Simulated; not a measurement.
**Computing U for Nd in NdAlGe**

Wanted: U for Nd in NdAlGe without fitting to experiment.

Main program and level: unnamed code; functionals named at each step; plane waves, U on orthogonalised atomic orbitals unless named otherwise, collinear spin, no spin–orbit coupling.

In doubt: a part-filled 4f shell, where there is one, can sit in one of many states, so energies may not be the lowest and differences between runs may mislead; warnings of the run leave room for a lower electronic state (step 3), so energies may not be the lowest and differences between runs may mislead.

### Step 1. The starting structure

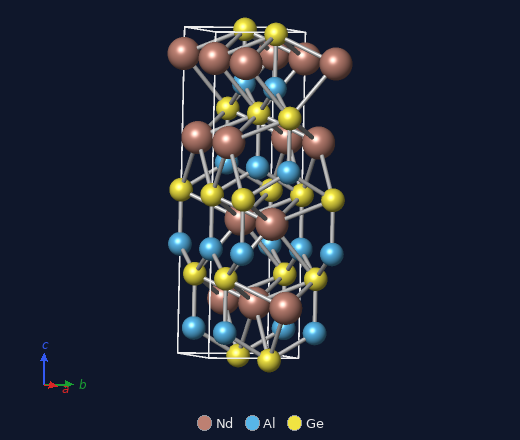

Start, viewed slightly off an axis; neodymium pink, aluminium blue, germanium yellow. 2×1×1 cells are drawn. This picture shows the conventional cell, with its axes. Some periodic images of atoms are drawn too.

The cell comes from a database of computed structures, and need not be the one that the compound takes in experiment.

Open 4f shells have many stationary orbital fillings and no spin–orbit coupling acts here, so energy differences of a few meV can stem from the filling and not from the order.

### Step 2. The magnetic state

The response depends on the magnetic state, so a state is chosen first, with a typed U.

2 starts were run under PBE with U = 6.12 eV on Nd f, ortho-atomic projectors; the lowest per atom is taken, and its run is shown. Energies are taken at zero occupation width.

input.yaml

```yaml
crystal:
  lattice:
    - [-2.133907307, 2.133907306, 7.327451065]
    - [2.133907307, -2.133907307, 7.327451065]
    - [2.133907306, 2.133907306, -7.327451065]
  atoms:
    - { symbol: Nd, position: [0.918537205, 0.418537215, 0.50000001], spin: 3.0 }
    - { symbol: Nd, position: [0.168537205, 0.168537215, 1.0e-08], spin: -3.0 }
    - { symbol: Al, position: [0.33455364, 0.83455365, 0.50000001] }
    - { symbol: Al, position: [0.58455364, 0.58455365, 1.0e-08] }
    - { symbol: Ge, position: [0.50059347, 0.00059348, 0.50000001] }
    - { symbol: Ge, position: [0.75059347, 0.75059348, 1.0e-08] }
magnetization:
  spin_polarized: true
kpoints:
  mp_grid: { grid: [10, 10, 10] }
hamiltonian:
  xc: pbe
  hubbard:
    sites: [{ species: Nd, l: f, u_eff: 6.12 }]
    projectors: ortho-atomic
scf:
  occupations: { method: fermi_dirac, width: 0.1 }
output:
  eigenvalues: true
  write_density: true
  write_potential: true
  elf: true
  volumetric_format: npy
```

Command:

```console
$ dft run input.yaml --threads 4 --pin off --max-ram 14336MiB --backend cpu --events-out ev --progress --plain --runs-dir out
```

Numbers of over 12 decimals in the logs are rounded to 6 here.

What it wrote:

```text
basis.fft_grid_basis auto: the FFT boxes are laid along the combinations [[1, -1, 0], [0, 1, 0], [1, 0, 1]] of the cell's own vectors, 6.036, 7.925 and 4.268 Å long. The dense box has 45×54×30 points. Along the cell's own vectors, as sized, it would have 54×54×54, 2.16 times as many. Of the 4 symmetry operations that the crystal satisfies within crystal.symmetry.tolerance (time reversal apart; of a slab, those that k [...]
band count auto-derived: 47 (N_el = 62.0; filled up to band 31; 41 by the electrons, moments and atoms)
Engine: dft, aarch64-unknown-linux-gnu
Pseudopotentials: kind: paw
Pseudopotential: Nd, paw, valence charge 14, recommended cutoff 420 eV (normal), Nd.paw
Pseudopotential: Al, paw, valence charge 3, recommended cutoff 420 eV (normal), Al.paw
Pseudopotential: Ge, paw, valence charge 14, recommended cutoff 420 eV (normal), Ge.paw
Functional definition: PBE
  parameter kappa = 0.804
  parameter beta = 0.066725
  exchange = pbe_x(kappa = kappa, mu = beta*pi^2/3)
  correlation = pbe_c(beta = beta)
Crystal: 6 atoms, lattice volume = 133.464 Å³
Basis set: ecut = 420 eV, 2593 PW (Γ), FFT grids on a1−a2, a2, a1+a3
Bands: 52, of which v1, the nominal top of the filled ones, is band 31 counted from 1 (30 counted from 0)
Symmetry: 4 space group operations
Space group: Imm2 (ITA 44), of the structure as read, at distance tolerance 5.1e-5 Å
Magnetic group: BNS 109.242 (UNI 902), of the structure as read, at distance tolerance 5.1e-5 Å
k-points: 171 of 1000 (time reversal used)
Non-local potential: Nd, projectors of the file, l = 0: 3, l = 1: 2, l = 2: 2, l = 3: 3
[...]
Absolute magnetization: 6.4035 μB (∫|ρ↑−ρ↓|, with the PAW one-centre terms)
Spin contamination: 3.0249 ħ² per cell (⟨S²⟩ above its minimum at these occupations)
Per-site moments (μB) at R_I (Å): [(3.062435, 1.334922), (-3.062465, 1.334922), (-0.00093161, 1.003735), (0.000954593, 1.003735), (-0.0045313, 1.003735), (0.00453904, 1.003735)]
Free energy (F): -24329.501846 eV
Harris-Foulkes:  -24329.501846 eV  (|F-HF|=9.03e-9)
Internal energy: -24329.462436 eV  (E = F + TS)
E sigma→0 (E₀):  -24329.482141 eV
Entropy (-TS):   -0.039410 eV (-6.568 meV/atom)
Fermi energy:    11.451208 eV
--- Per-component energies (eV) ---
  E_band       = -279.426347
  E_kinetic    = 999.202949
  E_local      = -6423.086009  (includes V_loc(G=0)·N_el)
  E_nonlocal   = 935.109736
  E_hartree    = 2793.131029
  E_xc         = -687.566904
  E_vxc        = -682.290088  (∫ρ·V_xc dr)
  E_hubbard    = 0.332122  (on-site DFT+U / exact-exchange correction)
  E_vhub       = -17.973062  (the Hubbard potential's part of the band-sum identity)
  E_paw        = -16571.242811  (= ΣΔE_a)
  E_vpaw       = -676.647435  (= ΣTr[D̂ρ^β])
  E_aug_tail   = 0.000639  (compensation charges beyond the density's cutoff)
  E_ewald      = -5375.343188
  E_smearing   = -0.039410  (= −TS)
  E_closure    = 0.000000  (closes the sum)
  Σ components = -24329.501846   (vs F -24329.501846, Δ=0.00e0)
--- Band table (eV; the first three rows and the last of 564) ---
  k-point 0 ↑: bands = [... 27 lower, 9.6791, 9.9134, 9.9412, 10.7520, 11.8147, 11.9227, 12.7223, 12.7386, ... 17 higher]
  k-point 1 ↑: bands = [... 27 lower, 9.5852, 9.8204, 10.6030, 11.0632, 11.9269, 12.0006, 12.3908, 12.7482, ... 17 higher]
  k-point 2 ↑: bands = [... 27 lower, 9.4673, 9.6545, 10.9292, 11.4791, 11.5522, 12.0145, 12.3279, 12.6166, ... 17 higher]
  k-point 281 ↓: bands = [... 27 lower, 9.8233, 9.8509, 9.8901, 9.9829, 12.6130, 12.6772, 12.8103, 12.8562, ... 17 higher]
Occupation matrices written to <dir>
[key lines of the parts left out:]
SCF converged after 16 iterations (6 of them in the search for the orbital order of the open f shells)
Magnetization: -0.0000 μB (31.0000 up, 31.0000 down)
```

The job ended after 5.4 min (4 threads of Arm Neoverse V1, shared host; peak memory 3.4 GiB).

In the SCF lines HF is the Harris–Foulkes energy and dr2 the Hartree energy of the density residual, in eV; the loop may stop once dr2 is under the threshold and the program's other checks hold. Hψ counts applications of the Hamiltonian.

| start | atoms | final state | energy (meV an atom) |
| --- | --- | --- | --- |
| parallel ++ | 6 | ferromagnetic | 1.8 |
| compensated +− | 6 | antiferromagnetic | 0.0 |

Spin moment in the sphere by atom:

| atom | spin moment in the sphere (μB) |
| --- | --- |
| Nd1 | 3.06 |
| Nd2 | -3.06 |
| Al3 | 0.00 |
| Al4 | 0.00 |
| Ge5 | 0.00 |
| Ge6 | 0.00 |

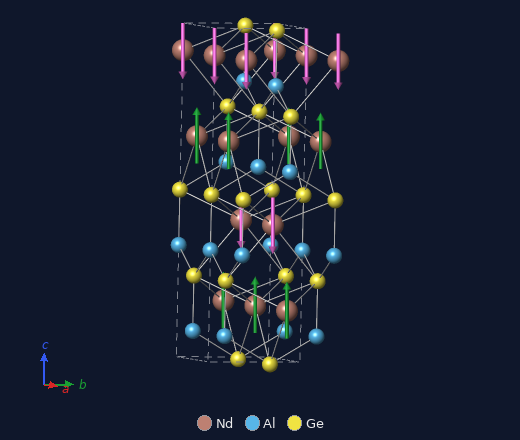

Spin moment in the sphere as arrows, the longest 3.06 μB. Up and down stand for the sign. Arrows give size and sign along the axis of quantisation, drawn up and down the page. The two directions have two colours. 2×1×1 conventional cells are drawn. Some periodic images of atoms are drawn too.

Spin density of the compensated +− start:

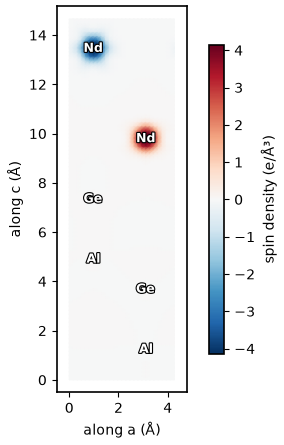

Spin density in the ac plane of the conventional cell at fractional y = 0.000, with atoms of Nd and Al and Ge within 0.2 Å of it. The map starts off the cell's origin, so that atoms lie inside it.

### Step 3. PBE

A run without U, to see what the plain functional makes of this start.

input.yaml

```yaml
crystal:
  lattice:
    - [-2.133907307, 2.133907306, 7.327451065]
    - [2.133907307, -2.133907307, 7.327451065]
    - [2.133907306, 2.133907306, -7.327451065]
  atoms:
    - { symbol: Nd, position: [0.918537205, 0.418537215, 0.50000001], spin: 3.4 }
    - { symbol: Nd, position: [0.168537205, 0.168537215, 1.0e-08], spin: -3.4 }
    - { symbol: Al, position: [0.33455364, 0.83455365, 0.50000001] }
    - { symbol: Al, position: [0.58455364, 0.58455365, 1.0e-08] }
    - { symbol: Ge, position: [0.50059347, 0.00059348, 0.50000001] }
    - { symbol: Ge, position: [0.75059347, 0.75059348, 1.0e-08] }
magnetization:
  spin_polarized: true
kpoints:
  mp_grid: { grid: [11, 11, 11] }
hamiltonian:
  xc: pbe
scf:
  occupations: { method: fermi_dirac, width: 0.1 }
output:
  eigenvalues: true
```

What it wrote:

```text
[...]
Crystal: 6 atoms, lattice volume = 133.464 Å³
Basis set: ecut = 420 eV, 2593 PW (Γ), FFT grids on a1+a3, a2+a3, a3
Bands: 47, of which v1, the nominal top of the filled ones, is band 31 counted from 1 (30 counted from 0)
Symmetry: 4 space group operations
[...]
k-points: 216 of 1331 (time reversal used)
[...]
Starting moments: Σ|m| = 6.8 μB on 2 of 6 sites
[...]
SCF iter   1: F=—  HF=-24337.500472 eV  |F-HF|=—  |Δ(HF+E_count)|=         —  Δρ=4.57e-2 (↑4.57e-2 ↓4.56e-2)  dr2=4.73e0  dr2_m=1.96e0  M=0.000 μB ∫|m|=6.997 μB  β_m=0.30  ethr=3.10e-3  ⟨swp⟩=6.1  Hψ=79759  notcnv=0  defer=18
[...]
SCF iter   6: F=—  HF=-24330.276740 eV  |F-HF|=—  |Δ(HF+E_count)|=         —  Δρ=1.35e-2 (↑1.35e-2 ↓1.35e-2)  dr2=6.04e-2  dr2_m=1.11e-1  M=-0.000 μB ∫|m|=7.161 μB  β_m=0.74  ethr=1.41e-6  ⟨swp⟩=2.1  Hψ=42273  notcnv=0
[...]
iteration 6: the lowest order of the open f orbitals that was found in this iteration's bands is taken; the next order that was found lies 8 meV over it there
SCF iter   7: F=—  HF=-24330.672111 eV  |F-HF|=—  |Δ(HF+E_count)|=         —  Δρ=3.45e-3 (↑3.45e-3 ↓3.45e-3)  dr2=5.29e-3  dr2_m=6.59e-3  M=0.000 μB ∫|m|=7.128 μB  β_m=0.74  ethr=1.41e-6  ⟨swp⟩=4.4  Hψ=50396  notcnv=0
[...]
SCF iter  19: F=-24330.752621 eV  HF=-24330.752621 eV  |F-HF|=8.04e-8  |Δ(HF+E_count)|=   1.01e-8  Δρ=5.38e-6 (↑2.94e-6 ↓5.38e-6)  dr2=7.86e-8  dr2_m=1.13e-8  M=0.000 μB ∫|m|=7.128 μB  ethr=2.34e-11  ⟨swp⟩=2.2  Hψ=62046  notcnv=0
[...]
SCF converged after 3 iterations
Stability not told: the SCF's own minimisation came to no verdict on its close; the lowest value that the minimisation read is 9.6e-3 (residual 2.1e-3): no lower mode is shown, and none is ruled out
Magnetization: -0.0000 μB (31.0000 up, 31.0000 down)
Absolute magnetization: 7.1281 μB (∫|ρ↑−ρ↓|, with the PAW one-centre terms)
[...]
Per-site moments (μB) at R_I (Å): [(3.338575, 1.334922), (-3.338580, 1.334922), (0.0014152, 1.003735), (-0.00141492, 1.003735), (-0.00763084, 1.003735), (0.00763077, 1.003735)]
Free energy (F): -24330.754197 eV
[...]
Internal energy: -24330.409332 eV  (E = F + TS)
E sigma→0 (E₀):  -24330.581765 eV
Entropy (-TS):   -0.344865 eV (-57.477 meV/atom)
Fermi energy:    10.992432 eV
[...]
--- Band table (eV; the first three rows and the last of 732) ---
  k-point 0 ↑: bands = [... 27 lower, 10.5998, 10.7608, 10.8277, 10.9105, 11.0040, 11.3362, 11.5692, 11.7489, ... 12 higher]
  k-point 1 ↑: bands = [... 27 lower, 10.6474, 10.7649, 10.8055, 10.9937, 11.1989, 11.4400, 11.5641, 11.6906, ... 12 higher]
  k-point 2 ↑: bands = [... 27 lower, 10.6854, 10.7471, 10.7744, 11.0305, 11.5257, 11.5838, 11.6616, 11.7421, ... 12 higher]
  k-point 365 ↓: bands = [... 27 lower, 10.0234, 10.7338, 10.7755, 10.7825, 10.8451, 11.5737, 11.6933, 11.7235, ... 12 higher]
```

Run time: 32 min. Hardware: 4 threads; peak memory 10 GiB.

Read from the output:

```yaml
magnetization: 0 μB
final_state: antiferromagnetic
largest_moment: 3.339 μB
```

### Step 4. PBE, one cell

The cheapest recipe shifts the site in the one cell.

input.yaml, as its differences from that of step 3:

```diff
@@ -15,5 +15,8 @@
 kpoints:
-  mp_grid: { grid: [11, 11, 11] }
+  mp_grid: { grid: [9, 9, 9] }
 hamiltonian:
   xc: pbe
+  hubbard:
+    sites: [{ species: Nd, l: f, u_eff: linear-response }]
+    projectors: ortho-atomic
 scf:
```

What it wrote:

```text
[...]
davidson cushion auto → off  (block headroom 11 ≥ Hubbard manifold empty extent 11; pin scf.eigensolver.cushion to override)
LR-U cycle 1: input U_eff = [0.000, 0.000] eV
Crystal: 6 atoms, lattice volume = 133.464 Å³
Basis set: ecut = 420 eV, 2593 PW (Γ), FFT grids on a1+a3, a2+a3, a3
Bands: 42, of which v1, the nominal top of the filled ones, is band 31 counted from 1 (30 counted from 0)
Symmetry: 4 space group operations
[...]
k-points: 125 of 729 (time reversal used)
[...]
Starting moments: Σ|m| = 6.8 μB on 2 of 6 sites
[...]
SCF iter   1: F=—  HF=-24333.947274 eV  |F-HF|=—  |Δ(HF+E_count)|=         —  Δρ=2.74e-1 (↑2.74e-1 ↓2.74e-1)  dr2=1.33e2  dr2_m=6.75e1  M=0.000 μB ∫|m|=12.451 μB  β_m=1.00  ethr=1.00e-1  ⟨swp⟩=3.0  Hψ=27037  notcnv=0
[...]
SCF iter  16: F=—  HF=-24330.205705 eV  |F-HF|=—  |Δ(HF+E_count)|=   4.52e-2  Δρ=3.94e-2 (↑3.94e-2 ↓1.62e-2)  dr2=2.36e0  dr2_m=7.70e-1  M=0.678 μB ∫|m|=7.129 μB  β_m=0.30  ethr=5.63e-3  ⟨swp⟩=3.2  Hψ=21467  notcnv=0  defer=11
[...]
spin-set hold released at iteration 16 (site moments' squared step at or under half its running peak, from the soft ceiling on): the magnetisation degrees of freedom join the quasi-Newton model from the next iteration; the mixer history was flushed
SCF iter  17: F=—  HF=-24334.406537 eV  |F-HF|=—  |Δ(HF+E_count)|=    4.20e0  Δρ=2.57e-1 (↑2.14e-1 ↓2.57e-1)  dr2=2.37e2  dr2_m=3.44e1  M=-6.740 μB ∫|m|=7.315 μB  β_m=0.05  ethr=3.81e-3  ⟨swp⟩=6.6  Hψ=30066  notcnv=0  defer=499  recentre
[...]
SCF iter  55: F=-24330.711246 eV  HF=-24330.711246 eV  |F-HF|=3.64e-12  |Δ(HF+E_count)|=    0.00e0  Δρ=4.73e-8 (↑4.73e-8 ↓3.15e-8)  dr2=6.21e-12  dr2_m=8.56e-13  M=0.000 μB ∫|m|=7.042 μB  ethr=1.00e-12  ⟨swp⟩=2.0  Hψ=19288  notcnv=0
SCF 1 converged in 55 iterations: F = -24330.711246 eV  dr2 = 6.21e-12
[...]
eigensolver tolerance schedule calibrated: the retry pair's looser diagonalisation under-reported the residual by θ = 0.16 (0.12/decade); ethr = c·dr2/N_el runs at the constant in force after the calibration composes with the one it found (an armed cap, an earlier calibration), c = 6.7e-2
[...]
SCF 2 converged in 20 iterations: F = -24330.668759 eV  dr2 = 5.89e-12
[...]
SCF 3 converged in 16 iterations: F = -24330.753759 eV  dr2 = 9.66e-12
[...]
LR-U cycle 1: largest |computed − input| of the U and V asked for = 5.5121 eV
LR-U result after 1 cycle(s), on one cell, whose images are shifted too, at d_alpha = 0.0125 eV:
  orbit [0]: n₀ = 3.4000, χ₀ = -2.0294 eV⁻¹, χ = -0.1650 eV⁻¹, U = 5.512 eV, projected Ū = 5.512 eV over the magnetic orbit of site 0 (written back: yes)
[...]
Signs of the perturbation — the screened responses to the two lie 0.04 % off their mean on orbit [0]
[...]
spin-set hold released at iteration 6 (site moments contracting): the magnetisation degrees of freedom join the quasi-Newton model from the next iteration; the mixer history was flushed
[...]
SCF 4 converged in 98 iterations: F = -24329.452942 eV  dr2 = 1.97e-8
Symmetry: 2 space group operations
k-points: 205 of 729 (time reversal used)
[...]
SCF 5 converged in 10 iterations: F = -24329.538125 eV  dr2 = 1.82e-8
[...]
SCF 6 converged in 2 iterations: F = -24329.538125 eV  dr2 = 8.22e-9
Symmetry: 1 space group operations
k-points: 365 of 729 (time reversal used)
[...]
SCF converged after 2 iterations
[...]
Magnetization: -0.0000 μB (31.0000 up, 31.0000 down)
Absolute magnetization: 6.4091 μB (∫|ρ↑−ρ↓|, with the PAW one-centre terms)
[...]
Per-site moments (μB) at R_I (Å): [(3.064514, 1.334922), (-3.064525, 1.334922), (-0.000770951, 1.003735), (0.000774499, 1.003735), (-0.00467353, 1.003735), (0.00467445, 1.003735)]
Free energy (F): -24329.538125 eV
[...]
Internal energy: -24329.496127 eV  (E = F + TS)
E sigma→0 (E₀):  -24329.517126 eV
Entropy (-TS):   -0.041997 eV (-7.000 meV/atom)
Fermi energy:    11.439293 eV
[...]
--- Band table (eV; the first three rows and the last of 410) ---
  k-point 0 ↑: bands = [... 27 lower, 9.6784, 9.9104, 9.9432, 10.7542, 11.7527, 11.8846, 12.4675, 12.5238, ... 7 higher]
  k-point 1 ↑: bands = [... 27 lower, 9.5736, 9.7983, 10.7106, 11.1098, 11.8622, 11.9251, 12.2981, 12.4896, ... 7 higher]
  k-point 2 ↑: bands = [... 27 lower, 9.4186, 9.6195, 10.7768, 11.4113, 11.6006, 12.0567, 12.1110, 12.4401, ... 7 higher]
  k-point 204 ↓: bands = [... 27 lower, 8.6655, 9.1724, 9.9623, 10.0174, 12.1665, 12.5024, 12.5892, 12.6179, ... 7 higher]
Occupation matrices written to <dir>
```

Run time: 37 min. Hardware: 4 threads; peak memory 9.5 GiB.

Site by site:

| site | electrons | χ₀ (1/eV) | χ (1/eV) | U (eV) |
| --- | --- | --- | --- | --- |
| Nd1 | 3.400 | -2.029 | -0.1650 | 5.51 |
| Nd2 | 3.400 | -2.029 | -0.1650 | 5.51 |

For Nd1 the on-site elements alone give 1/χ₀ − 1/χ = 5.57 eV, the inverses of the full matrices 5.26 eV, and the program reports 5.51 eV, after an interpolation towards a dense mesh that it makes on unshifted meshes and on single cells of several shells. The state, moments and gap printed next belong to the closing SCF at this U.

This step gave:

```yaml
magnetization: 0 μB
final_state: antiferromagnetic
largest_moment: 3.065 μB
```

U on Nd is 5.51 eV. All images of the site are shifted together here, so the value is not converged.

The run warns that the state on which the response was measured is in doubt.

(Part 1 of 2 ends here.)

[Logs and program files are shortened in this print: banners, set-up blocks, solver, clock and traceback lines can be left out without a mark of their own.]

[Logs are printed without paths, hosts, clocks, repeated set-up lines and the standing remarks that a program may print on its own settings, such as how far it seeks lower states.]

[Hosts, paths, dates, database ids (printed as entryN), source tags and the programs' standing remarks are cut or masked in the printed files.]

[Where a cell is said to come from a database of computed structures, the database is the Materials Project.]
